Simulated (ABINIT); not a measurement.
**PbF2: G0W0 calculation (part 1 of 3)**

System: PbF2 (3 atoms in the cell).
Method: Kohn-Sham DFT of a periodic cell, PBE, PseudoDojo NC SR PBE v0.4.1 standard, G0W0, no spin polarisation (ABINIT 10.8.3).

The structure derives from an entry of the Crystallography Open Database.

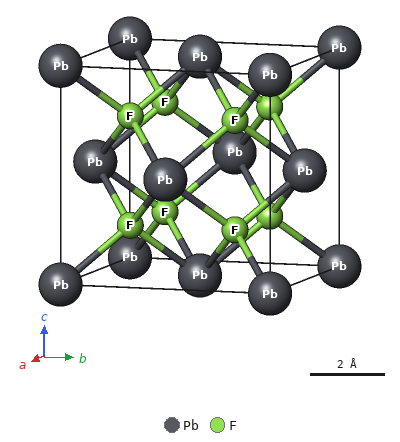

**Figure 1.** The input geometry (ball-and-stick view of the cell 4 times as large as that of the calculation, set on its symmetry axes, seen slightly off an axis). Near neighbours in the crystal (not all of them lie inside the picture): Pb has 8 F at 2.60 Å; F has 4 Pb at 2.60 Å.

Input
```
ndtset 4

pp_dirpath "./"
pseudos "Pb.upf, F.upf"

acell 3*1.0 Angstrom
rprim
     0.0000000000     3.0003871600     3.0003871600
     3.0003871600     0.0000000000     3.0003871600
     3.0003871600     3.0003871600     0.0000000000
ntypat 2
znucl 82 9
natom 3
typat 1 2 2
chkprim 0
chksymtnons 0
tolsym 1.0e-6
xred
            0.0            0.0            0.0
            3/4            3/4            3/4
            1/4            1/4            1/4

ecut 42.0
ecutsm 0.5

kptopt 1
ngkpt 4 4 4
nshiftk 1
shiftk 0.0 0.0 0.0
istwfk *1

ixc 11

occopt 1

nstep 80
diemac 6.0

iomode 3
prteig 0
prtebands 0

nband1 14
tolvrs1 1.0e-12
prtden1 1
prtwf1 0

iscf2 -2
getden2 1
nband2 144
nbdbuf2 12
tolwfr2 1.0e-12
nstep2 120
prtden2 0

optdriver3 3
getwfk3 2
nband3 132
ecuteps3 8.0
ecutwfn3 25.0
inclvkb3 2
ppmodel3 2
nfreqim3 0

optdriver4 4
getwfk4 2
nband4 132
ecuteps4 8.0
ecutsigx4 42.0
ecutwfn4 42.0
symsigma4 1
getscr4 3
getden4 1
ppmodel4 2
gw_qprange4 1
```

Hardware: 4 threads of AMD EPYC (Zen 3), 192 GiB of memory available, shared host.

Run as:
```bash
mpirun --bind-to none -np 4 abinit run.abi > log 2>&1
```

Output
```
.Version 10.8.3 of ABINIT
 DATASET    1 : space group Fm -3 m (#225); Bravais cF (face-center cubic)
================================================================================
 Values of the parameters that define the memory need for DATASET  1.
     intxc =       0    ionmov =       0      iscf =       7    lmnmax =       6
     lnmax =       6     mgfft =      48  mpssoang =       3    mqgrid =    3001
     natom =       3  nloc_mem =       1    nspden =       1   nspinor =       1
    nsppol =       1      nsym =      48    n1xccc =    2501    ntypat =       2
    occopt =       1   xclevel =       2
       mpw =        4766          nfft =      110592          nkpt =           8
================================================================================
================================================================================

 DATASET    2 : space group Fm -3 m (#225); Bravais cF (face-center cubic)
================================================================================
 Values of the parameters that define the memory need for DATASET  2.
     intxc =       0    ionmov =       0      iscf =      -2    lmnmax =       6
     lnmax =       6     mgfft =      48  mpssoang =       3    mqgrid =    3001
     natom =       3  nloc_mem =       1    nspden =       1   nspinor =       1
    nsppol =       1      nsym =      48    n1xccc =    2501    ntypat =       2
    occopt =       1   xclevel =       2
       mpw =        4766          nfft =      110592          nkpt =           8
================================================================================
================================================================================

 DATASET    3 : space group Fm -3 m (#225); Bravais cF (face-center cubic)
================================================================================
 Values of the parameters that define the memory need for DATASET  3.
     intxc =       0    ionmov =       0      iscf =       7    lmnmax =       6
     lnmax =       6     mgfft =      40  mpssoang =       3    mqgrid =    3001
     natom =       3  nloc_mem =       1    nspden =       1   nspinor =       1
    nsppol =       1      nsym =      48    n1xccc =    2501    ntypat =       2
    occopt =       1   xclevel =       2
       mpw =        2200          nfft =       64000          nkpt =           8
================================================================================
================================================================================

 DATASET    4 : space group Fm -3 m (#225); Bravais cF (face-center cubic)
================================================================================
 Values of the parameters that define the memory need for DATASET  4.
     intxc =       0    ionmov =       0      iscf =       7    lmnmax =       6
     lnmax =       6     mgfft =      48  mpssoang =       3    mqgrid =    3001
     natom =       3  nloc_mem =       1    nspden =       1   nspinor =       1
    nsppol =       1      nsym =      48    n1xccc =    2501    ntypat =       2
    occopt =       1   xclevel =       2
       mpw =        4766          nfft =      110592          nkpt =           8
================================================================================
================================================================================

--------------------------------------------------------------------------------
------------- Echo of variables that govern the present computation ------------
--------------------------------------------------------------------------------
 -outvars: echo values of preprocessed input variables --------
            acell      1.8897261259E+00  1.8897261259E+00  1.8897261259E+00 Bohr
              amu      2.07200000E+02  1.89984032E+01
          chkprim           0
      chksymtnons           0
           diemac      6.00000000E+00
             ecut1     4.20000000E+01 Hartree
             ecut2     4.20000000E+01 Hartree
             ecut3     2.50000000E+01 Hartree
             ecut4     4.20000000E+01 Hartree
          ecuteps1     0.00000000E+00 Hartree
          ecuteps2     0.00000000E+00 Hartree
          ecuteps3     8.00000000E+00 Hartree
          ecuteps4     8.00000000E+00 Hartree
         ecutsigx1     0.00000000E+00 Hartree
         ecutsigx2     0.00000000E+00 Hartree
         ecutsigx3     0.00000000E+00 Hartree
         ecutsigx4     4.20000000E+01 Hartree
           ecutsm      5.00000000E-01 Hartree
          ecutwfn1     0.00000000E+00 Hartree
          ecutwfn2     0.00000000E+00 Hartree
          ecutwfn3     2.50000000E+01 Hartree
          ecutwfn4     4.20000000E+01 Hartree
           getden1          0
           getden2          1
           getden3          0
           getden4          1
           getscr1          0
           getscr2          0
           getscr3          0
           getscr4          3
           getwfk1          0
           getwfk2          0
           getwfk3          2
           getwfk4          2
       gw_qprange1          0
       gw_qprange2          0
       gw_qprange3          0
       gw_qprange4          1
             iscf1          7
             iscf2         -2
             iscf3          7
             iscf4          7
              ixc          11
           jdtset        1    2    3    4
         kptrlatt        4    0    0      0    4    0      0    0    4
          kptrlen      3.20738545E+01
            natom           3
            nband1         14
            nband2        144
            nband3        132
            nband4        132
           nbdbuf1          0
           nbdbuf2         12
           nbdbuf3          0
           nbdbuf4          0
           ndtset           4
          nfreqim1         -1
          nfreqim2         -1
          nfreqim3          0
          nfreqim4         -1
            ngfft1         48      48      48
            ngfft2         48      48      48
            ngfft3         40      40      40
            ngfft4         48      48      48
             nkpt           8
           npweps1          0
           npweps2          0
           npweps3        411
           npweps4        411
          npwsigx1          0
          npwsigx2          0
          npwsigx3          0
          npwsigx4       4693
            nstep1         80
            nstep2        120
            nstep3         80
            nstep4         80
             nsym          48
           ntypat           2
        optdriver1          0
        optdriver2          0
        optdriver3          3
        optdriver4          4
          ppmodel1          1
          ppmodel2          1
          ppmodel3          2
          ppmodel4          2
           prtden1          1
           prtden2          0
           prtden3          1
           prtden4          1
        prtebands           0
           prteig           0
            prtwf1          0
            prtwf2          1
            prtwf3          1
            prtwf4          1
            rprim      0.0000000000E+00  3.0003871600E+00  3.0003871600E+00
                       3.0003871600E+00  0.0000000000E+00  3.0003871600E+00
                       3.0003871600E+00  3.0003871600E+00  0.0000000000E+00
          spgroup         225
           tolsym      1.00000000E-06
           tolvrs1     1.00000000E-12
           tolvrs2     0.00000000E+00
           tolvrs3     0.00000000E+00
           tolvrs4     0.00000000E+00
           tolwfr1     0.00000000E+00
           tolwfr2     1.00000000E-12
           tolwfr3     0.00000000E+00
           tolwfr4     0.00000000E+00
            typat      1  2  2
           xangst      0.0000000000E+00  0.0000000000E+00  0.0000000000E+00
                       4.5005807400E+00  4.5005807400E+00  4.5005807400E+00
                       1.5001935800E+00  1.5001935800E+00  1.5001935800E+00
            xcart      0.0000000000E+00  0.0000000000E+00  0.0000000000E+00
                       8.5048650061E+00  8.5048650061E+00  8.5048650061E+00
                       2.8349550020E+00  2.8349550020E+00  2.8349550020E+00
             xred      0.0000000000E+00  0.0000000000E+00  0.0000000000E+00
                       7.5000000000E-01  7.5000000000E-01  7.5000000000E-01
                       2.5000000000E-01  2.5000000000E-01  2.5000000000E-01
            znucl       82.00000    9.00000

================================================================================

 chkinp: Checking input parameters for consistency, jdtset=   1.

 chkinp: Checking input parameters for consistency, jdtset=   2.

 chkinp: Checking input parameters for consistency, jdtset=   3.

 chkinp: Checking input parameters for consistency, jdtset=   4.

================================================================================
== DATASET  1 ==================================================================

--- !DatasetInfo
iteration_state: {dtset: 1, }
dimensions: {natom: 3, nkpt: 8, mband: 14, nsppol: 1, nspinor: 1, nspden: 1, mpw: 4766, }
cutoff_energies: {ecut:  42.0, pawecutdg:  -1.0, }
electrons: {nelect:   2.80000000E+01, charge:   0.00000000E+00, occopt:   1.00000000E+00, tsmear:   1.00000000E-02, }
meta: {optdriver: 0, ionmov: 0, optcell: 0, iscf: 7, paral_kgb: 0, }
...

 Exchange-correlation functional for the present dataset will be:
  GGA: Perdew-Burke-Ernzerhof functional - ixc=11
  J.P.Perdew, K.Burke, M.Ernzerhof, PRL 77, 3865 (1996)

 Real(R)+Recip(G) space primitive vectors, cartesian coordinates (Bohr,Bohr^-1):
 R(1)=  0.0000000  5.6699100  5.6699100  G(1)= -0.0881848  0.0881848  0.0881848
 R(2)=  5.6699100  0.0000000  5.6699100  G(2)=  0.0881848 -0.0881848  0.0881848
 R(3)=  5.6699100  5.6699100  0.0000000  G(3)=  0.0881848  0.0881848 -0.0881848
 Unit cell volume ucvol=  3.6455117E+02 bohr^3
 Angles (23,13,12)=  6.00000000E+01  6.00000000E+01  6.00000000E+01 degrees

 getcut: wavevector=  0.0000  0.0000  0.0000  ngfft=  48  48  48
         ecut(hartree)=     42.000   => boxcut(ratio)=   2.05192

--- Pseudopotential description ------------------------------------------------
- pspini: atom type   1  psp file is ./Pb.upf
  82.00000  14.00000  171031                  znucl, zion, pspdat
12 -101130 2 -1 1678                          pspcod,pspxc,lmax,lloc,mmax
     nproj     2     2     2

- pspini: atom type   2  psp file is ./F.upf
   9.00000   7.00000  171031                  znucl, zion, pspdat
12 -101130 2 -1 832                           pspcod,pspxc,lmax,lloc,mmax
     nproj     2     2     1

   1.51954629E+03                                ecore*ucvol(ha*bohr**3)
--------------------------------------------------------------------------------

================================================================================

--- !BeginCycle
iteration_state: {dtset: 1, }
solver: {iscf: 7, nstep: 80, nline: 4, wfoptalg: 0, }
tolerances: {tolvrs: 1.00E-12, }
...

     iter   Etot(hartree)      deltaE(h)  residm     vres2
 ETOT  1  -118.67737933548    -1.187E+02 2.940E-01 1.133E+01
 ETOT  2  -119.58844615289    -9.111E-01 1.824E-01 1.066E+03
 ETOT  3  -119.64878170340    -6.034E-02 1.581E-03 7.666E+02
 ETOT  4  -119.66232027093    -1.354E-02 1.812E-05 6.854E+02
 ETOT  5  -119.78109292465    -1.188E-01 2.473E-03 1.545E+01
 ETOT  6  -119.78135885596    -2.659E-04 4.136E-06 1.448E+01
 ETOT  7  -119.78396750210    -2.609E-03 6.358E-05 3.613E-01
 ETOT  8  -119.78403230791    -6.481E-05 1.451E-06 4.552E-03
 ETOT  9  -119.78403174274     5.652E-07 8.984E-08 7.912E-03
 ETOT 10  -119.78403321377    -1.471E-06 2.647E-08 1.158E-06
 ETOT 11  -119.78403321547    -1.699E-09 2.157E-10 5.894E-06
 ETOT 12  -119.78403321625    -7.786E-10 2.057E-11 5.275E-07
 ETOT 13  -119.78403321635    -9.950E-11 2.360E-12 1.887E-08
 ETOT 14  -119.78403321634     2.686E-12 8.390E-14 8.199E-10
 ETOT 15  -119.78403321635    -5.230E-12 1.478E-14 2.197E-11
 ETOT 16  -119.78403321635    -3.737E-12 1.920E-16 1.904E-13

 At SCF step   16       vres2   =  1.90E-13 < tolvrs=  1.00E-12 =>converged.

 Cartesian components of stress tensor (hartree/bohr^3)
  sigma(1 1)= -1.95192764E-07  sigma(3 2)=  0.00000000E+00
  sigma(2 2)= -1.95192764E-07  sigma(3 1)=  0.00000000E+00
  sigma(3 3)= -1.95192764E-07  sigma(2 1)=  0.00000000E+00
```

Timing: the ABINIT run behind this (3 atoms in its input) took 7.6 min (wall time) on 4 MPI ranks of AMD EPYC 7R43 (Zen 3). The machine was shared with other jobs, which can slow a run.
